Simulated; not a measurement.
# Si on a two-dimensional sheet of ZrS₂: a line through an energy map, part 2 of 2

Aim: follow the energy of Si on a two-dimensional sheet of ZrS₂ (3 atoms of substrate and one adsorbate in a 1 × 1 cell) along one coordinate, position of Si4 along the long diagonal of the hexagonal surface cell, from above S3, with the other held at height of Si4 above the plane of S3 = 1.17 Å.

DFT PBE+D3(BJ), scalar-relativistic, plane waves, PAW. The steps go on from the part before.

### 5 The run at (2.81 Å, 1.17 Å)

Input file input.yaml:

```yaml
crystal:
  lattice:
    - [3.6488371695, 0.0, 0.0]
    - [-1.8244185848, 3.159985683, 0.0]
    - [0.0, 0.0, 19.9171510574]
  atoms:
    - { symbol: S, position: [0.6666666667, 0.3333333333, 0.2008319357] }
    - { symbol: Zr, position: [0.0, 0.0, 0.2740640724] }
    - { symbol: S, position: [0.3333333333, 0.6666666667, 0.3472962091] }
    - { symbol: Si, position: [0.7777777778, 0.2222222222, 0.4060395502], spin: 2.0 }
basis:
  ecutwfc: 420
kpoints:
  mp_grid: { grid: [9, 9, 1] }
hamiltonian:
  xc: pbe
  pseudopotentials: { kind: paw, paw: { folder: soft_1 } }
  dispersion: d3bj
scf:
  occupations: { method: gaussian, width: 0.05 }
output:
  forces: true
  eigenvalues: true
  populations: true
magnetization:
  spin_polarized: true
efield:
  axis: 3
  dipole_correction: true
  ramp_width: 0.04
```

Started as:

```sh
$ dft run input.yaml --threads 1 --pin off --max-ram 3072MiB --backend cpu --events-out ev --progress --plain --runs-dir out
```

Standard output, shortened:

```text
Warning: RAYON_NUM_THREADS=1 ignored (pool sized by the plan → 1); use --threads N
[...]
Pseudopotentials: kind: paw
Pseudopotential: S, paw, valence charge 6, recommended cutoff 420 eV (normal), <dir>
Pseudopotential: Zr, paw, valence charge 12, recommended cutoff 420 eV (normal), <dir>
Pseudopotential: Si, paw, valence charge 4, recommended cutoff 420 eV (normal), <dir>
Functional definition: PBE
[...]
Crystal: 4 atoms, lattice volume = 229.650 Å³
Basis set: ecut = 420 eV, 4399 PW (Γ), exchange–correlation on 50×50×270 points (8 copies of the dense FFT grid, shifted against one another)
Bands: 19, of which v1, the nominal top of the filled ones, is band 14 counted from 1 (13 counted from 0)
Symmetry: 2 space group operations
k-points: 25 of 81 (time reversal used)
[...]
Starting moments: Σ|m| = 2 μB on 1 of 4 sites
[...]
SCF iter   1: F=—  HF=-6627.710112 eV  |F-HF|=—  |Δ(HF+E_count)|=         —  Δρ=1.70e-2 (↑1.70e-2 ↓1.36e-2)  dr2=5.53e0  dr2_m=2.32e-1  M=0.178 μB ∫|m|=0.357 μB  β_m=0.33  ethr=3.10e-3  p=-0.000 e·Å  D=-7.26e-8 V/Å  ΔV_dip=0.00 eV  dr2_dipole=1.20e0  V_vac-E_F(+/−)=5.91/5.91 eV  [...]
WARN: dispersion: an atom stands within reach of a switch of its C6 between two reference coordination numbers of its element: through that C6 alone, e_disp changes by 0.025 eV or more while the distances to its neighbours run over a stretch of 0.05 Å that contains this geometry (sites [...]
WARN: the starting moments were not kept: the SCF closed with an absolute magnetisation of 1.6e-5 μB, where they sum to 2 μB in size (1 site). That is at most 0.1 of that sum. Measured as dr2_m measures the in/out step, that magnetisation stands 2.5e-11 eV from none, at or under the [...]
Free energy (F): -6626.844566 eV
[...]
E sigma→0 (E₀):  -6626.843669 eV
Entropy (-TS):   -0.001793 eV (-0.448 meV/atom)
Fermi energy:    0.152743 eV
Dipole field:    D = 0.058555 V/Å  (p = 0.074313 e·Å, saw-weighted, corrected)
Work function:   Φ+ = 4.2042 eV   Φ− = 5.3705 eV
Levels:          The Fermi level and band energies are counted from a zero that moves with the ramp; work functions are not
[...]
--- Forces (eV/Å), atoms counted from 1 ---
  atom   1  S     -0.00506010     0.00292145     0.04583900
  atom   2  Zr    -0.02060469     0.01189612    -0.85537034
  atom   3  S     -0.23697540     0.13681781    -0.20882769
  atom   4  Si     0.26264009    -0.15163533     1.01836323
[...]
--- Band table (eV; the first three rows and the last of 50) ---
  k-point 0 ↑: bands = ["-49.5272", "-27.6180", "-27.5350", "-27.5267", "-16.0411", "-12.7829", "-7.9706", "-5.9511", "-4.5202", "-3.9335", "-2.4197", "-1.8452", "-1.7011", "-0.9009", "0.4143", "0.4523", "1.6613", "1.9626", "3.0254"]
[...]
--- Löwdin populations: 4 sites ---
  site symbol       q [e]    m [muB]
     0      S      6.2706     0.0000
     1     Zr     11.5025    -0.0000
     2      S      5.9642     0.0000
     3     Si      3.9309    -0.0000
  spilling = 0.011851 (of n_electrons = 28.000000)
```

It took 36 s on 1 thread of Arm Neoverse V2, shared host; peak memory 0.5 GiB.

Read from this run: work function 4.20 eV (top face), 5.37 eV (bottom face); dipole along +c 0.074 e·Å per cell.

### 6 The run at (3.51 Å, 1.17 Å)

Changes to input.yaml since step 5:

```diff
@@ -9,3 +9,3 @@
     - { symbol: S, position: [0.3333333333, 0.6666666667, 0.3472962091] }
-    - { symbol: Si, position: [0.7777777778, 0.2222222222, 0.4060395502], spin: 2.0 }
+    - { symbol: Si, position: [0.8888888889, 0.1111111111, 0.4060395502], spin: 2.0 }
 basis:
```

Started as:

```sh
$ dft run input.yaml --threads 1 --pin off --max-ram 3072MiB --backend cpu --events-out ev --progress --plain --runs-dir out
```

Standard output, shortened:

```text
Warning: RAYON_NUM_THREADS=1 ignored (pool sized by the plan → 1); use --threads N
[...]
Pseudopotentials: kind: paw
Pseudopotential: S, paw, valence charge 6, recommended cutoff 420 eV (normal), <dir>
Pseudopotential: Zr, paw, valence charge 12, recommended cutoff 420 eV (normal), <dir>
Pseudopotential: Si, paw, valence charge 4, recommended cutoff 420 eV (normal), <dir>
Functional definition: PBE
[...]
Crystal: 4 atoms, lattice volume = 229.650 Å³
Basis set: ecut = 420 eV, 4399 PW (Γ), exchange–correlation on 50×50×270 points (8 copies of the dense FFT grid, shifted against one another)
Bands: 19, of which v1, the nominal top of the filled ones, is band 14 counted from 1 (13 counted from 0)
Symmetry: 2 space group operations
k-points: 25 of 81 (time reversal used)
[...]
Starting moments: Σ|m| = 2 μB on 1 of 4 sites
[...]
WARN: the starting moments were not kept: the SCF closed with an absolute magnetisation of 8.2e-6 μB, where they sum to 2 μB in size (1 site). That is at most 0.1 of that sum. Measured as dr2_m measures the in/out step, that magnetisation stands 9.1e-12 eV from none, at or under the [...]
Free energy (F): -6627.036932 eV
[...]
E sigma→0 (E₀):  -6627.036926 eV
Entropy (-TS):   -0.000013 eV (-0.003 meV/atom)
Fermi energy:    -0.237916 eV
Dipole field:    D = 0.043272 V/Å  (p = 0.054918 e·Å, saw-weighted, corrected)
Work function:   Φ+ = 4.7947 eV   Φ− = 5.6566 eV
Levels:          The Fermi level and band energies are counted from a zero that moves with the ramp; work functions are not
[...]
--- Forces (eV/Å), atoms counted from 1 ---
  atom   1  S      0.10157954    -0.05864697     0.02744944
  atom   2  Zr    -0.01829050     0.01056002    -1.49580192
  atom   3  S     -0.31045785     0.17924292    -0.39661416
  atom   4  Si     0.22716843    -0.13115575     1.86496679
[...]
--- Band table (eV; the first three rows and the last of 50) ---
  k-point 0 ↑: bands = ["-49.5553", "-27.6529", "-27.6012", "-27.5700", "-16.1730", "-12.8994", "-8.1233", "-6.1581", "-4.6592", "-3.9759", "-2.5210", "-1.9782", "-1.7564", "-1.3150", "0.0342", "0.2189", "2.0135", "2.2998", "2.8400"]
[...]
--- Löwdin populations: 4 sites ---
  site symbol       q [e]    m [muB]
     0      S      6.2690    -0.0000
     1     Zr     11.5209    -0.0000
     2      S      5.9529     0.0000
     3     Si      3.9478     0.0000
  spilling = 0.011052 (of n_electrons = 28.000000)
```

Wall time 38 s (1 thread of Arm Neoverse V2, shared host); peak memory 0.49 GiB.

Read from this run: gap on the mesh 0.22 eV (a mesh can miss band crossings, so it may be none); dipole along +c 0.055 e·Å per cell.

### 7 The run at (4.92 Å, 1.17 Å)

Changes to input.yaml since step 6:

```diff
@@ -9,3 +9,3 @@
     - { symbol: S, position: [0.3333333333, 0.6666666667, 0.3472962091] }
-    - { symbol: Si, position: [0.8888888889, 0.1111111111, 0.4060395502], spin: 2.0 }
+    - { symbol: Si, position: [1.1111111111, -0.1111111111, 0.4060395502], spin: 2.0 }
 basis:
```

Started as:

```sh
$ dft run input.yaml --threads 1 --pin off --max-ram 3072MiB --backend cpu --events-out ev --progress --plain --runs-dir out
```

Standard output, shortened:

```text
Warning: RAYON_NUM_THREADS=1 ignored (pool sized by the plan → 1); use --threads N
[...]
Pseudopotentials: kind: paw
Pseudopotential: S, paw, valence charge 6, recommended cutoff 420 eV (normal), <dir>
Pseudopotential: Zr, paw, valence charge 12, recommended cutoff 420 eV (normal), <dir>
Pseudopotential: Si, paw, valence charge 4, recommended cutoff 420 eV (normal), <dir>
Functional definition: PBE
[...]
Crystal: 4 atoms, lattice volume = 229.650 Å³
Basis set: ecut = 420 eV, 4399 PW (Γ), exchange–correlation on 50×50×270 points (8 copies of the dense FFT grid, shifted against one another)
Bands: 19, of which v1, the nominal top of the filled ones, is band 14 counted from 1 (13 counted from 0)
Symmetry: 2 space group operations
k-points: 25 of 81 (time reversal used)
[...]
Starting moments: Σ|m| = 2 μB on 1 of 4 sites
[...]
WARN: the starting moments were not kept: the SCF closed with an absolute magnetisation of 9.4e-6 μB, where they sum to 2 μB in size (1 site). That is at most 0.1 of that sum. Measured as dr2_m measures the in/out step, that magnetisation stands 5.7e-12 eV from none, at or under the [...]
Free energy (F): -6625.990071 eV
[...]
E sigma→0 (E₀):  -6625.989002 eV
Entropy (-TS):   -0.002139 eV (-0.535 meV/atom)
Fermi energy:    -0.247314 eV
Dipole field:    D = 0.036690 V/Å  (p = 0.046565 e·Å, saw-weighted, corrected)
Work function:   Φ+ = 4.8789 eV   Φ− = 5.6097 eV
Levels:          The Fermi level and band energies are counted from a zero that moves with the ramp; work functions are not
[...]
--- Forces (eV/Å), atoms counted from 1 ---
  atom   1  S     -0.16972923     0.09799322     0.10660311
  atom   2  Zr     0.15707133    -0.09068517    -1.68706281
  atom   3  S      5.46586565    -3.15571901    -4.60980956
  atom   4  Si    -5.45320899     3.14841168     6.19026993
[...]
--- Band table (eV; the first three rows and the last of 50) ---
  k-point 0 ↑: bands = ["-49.5824", "-27.6827", "-27.6434", "-27.5917", "-16.6729", "-12.9719", "-8.4320", "-5.8512", "-4.9529", "-4.0199", "-2.6952", "-2.1592", "-2.0610", "-1.4402", "-0.3439", "0.2187", "1.9093", "2.4671", "2.9923"]
[...]
--- Löwdin populations: 4 sites ---
  site symbol       q [e]    m [muB]
     0      S      6.2616    -0.0000
     1     Zr     11.5482     0.0000
     2      S      5.9123    -0.0000
     3     Si      3.9463     0.0000
  spilling = 0.011846 (of n_electrons = 28.000000)
```

It took 33 s on 1 thread of Arm Neoverse V2, shared host; peak memory 0.5 GiB.

From the log: work function 4.88 eV (top face), 5.61 eV (bottom face); dipole along +c 0.047 e·Å per cell.

### 8 Results

The summary covers parts 1 to 2.

```
position of Si4 along the long diagonal of the hexagonal surface cell, from above S3 (Å)  step  energy (eV)  slope (eV per Å)  band gap on the k-mesh (eV)  dipole moment (e·Å)
                                                                                    1.40     3         1.20              −5.7                         0.00                0.085
                                                                                    2.11     4         0.46               0.0                         0.00                0.086
                                                                                    2.81     5         0.22              −0.3                         0.00                0.074
                                                                                    3.51     6        0.029              −0.3                         0.22                0.055
                                                                                    4.21     –         0.00               0.0                         0.12                0.065
                                                                                    4.92     7         1.08               6.3                         0.00                0.047
```

Energies count from the lowest point of the line. Rows without a step come from runs not printed here or follow by symmetry. Slopes come from the forces (and the stress, where the cell changes), not from differences of energies.

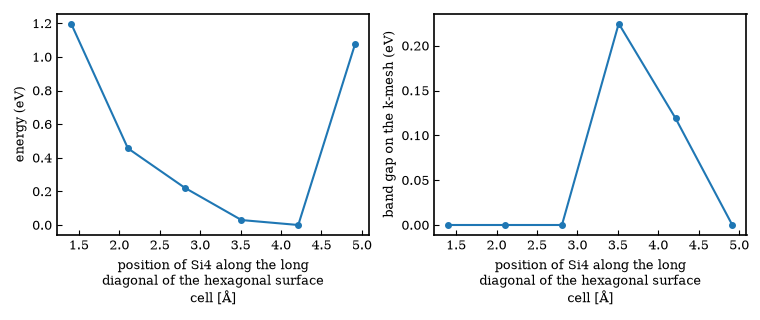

Energy and band gap on the k-mesh along the line.

What this shows: Of the points computed the energy is lowest at 4.21 Å. The highest point computed, at 1.40 Å, lies 1.20 eV above the lowest. The gap on the mesh reads zero on part of the line; semilocal functionals close small gaps early. This is one cut through a surface in two coordinates; the map's lowest point lies off it. The host is rigid and the atom is kept to this plane, so wells and barriers of the map are not those of diffusion. The gap on the mesh closes on part of the grid. Near these geometries the D3 coefficients change with coordination, as the log warns; steps in energy, slope or pressure can stem from that.
